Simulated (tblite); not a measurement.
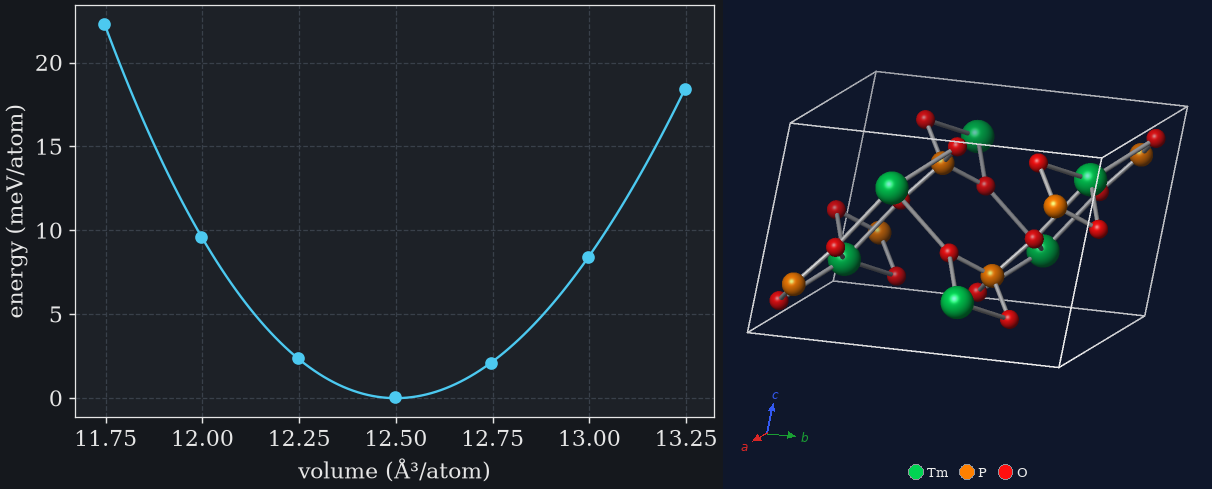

The picture above shows the energy against volume for TmPO₄, space group C2/c (No. 15). The conventional cell is drawn beside the plot.

Structure:
```xyz
12
Lattice="-3.3349 3.3314 3.0080 3.3314 -3.3349 3.0080 3.7410 3.7410 -3.0127" Properties=species:S:1:pos:R:3 pbc="T T T"
Tm    0.0941   -0.0941    0.0000
Tm    0.1081    3.6295    1.5017
P     3.6072    0.1304    1.5017
P    -0.0736    0.0701    3.0080
O     2.4731    3.8575    0.9926
O     3.6535   -1.0640    2.4990
O     1.2216    0.1061    3.8803
O     3.6432    1.4256    2.3739
O     2.3120    0.0944    0.6295
O    -0.1199    1.2645    2.0108
O     4.8016    0.0840    0.5044
O     3.6315    2.5160   -0.8769
```

Calculation (tblite 0.8.0): tight-binding or semiempirical theory, collinear spins; energies at scaled volumes of the given cell, shape and fractions fixed, counted from the fit's minimum, third-order Birch-Murnaghan fit. Level: GFN1-xTB, collinear spin.

```json
{"setting": "k mesh", "value": "1×1×1"}
{"setting": "occupations", "value": "Fermi–Dirac"}
{"setting": "smearing width", "value": "0.05 eV"}
{"setting": "potentials", "value": "the method's own minimal valence basis"}
{"setting": "fixed cell moment", "value": "0.5 μB"}
{"setting": "program settings", "value": "supercell 2,2,1, atoms in supercell 48, unpaired electrons in supercell 2"}
```

Q: How stiff is the solid, and where is its volume at rest?

A: A third-order Birch–Murnaghan fit gives V0 = 12.50 Å³/atom, B0 = 144 GPa and B′ = 3.4.

Keep in mind: gamma point supercell; lanthanide f in core; settings unsound, not the property of this crystal; shape and atomic fractions are frozen while scaling, which makes layered, chain and framework solids too stiff.

The tblite run behind this took 16 s of wall time on one thread of Intel Xeon 6975P-C (Granite Rapids). The host was shared, so the time is rough.
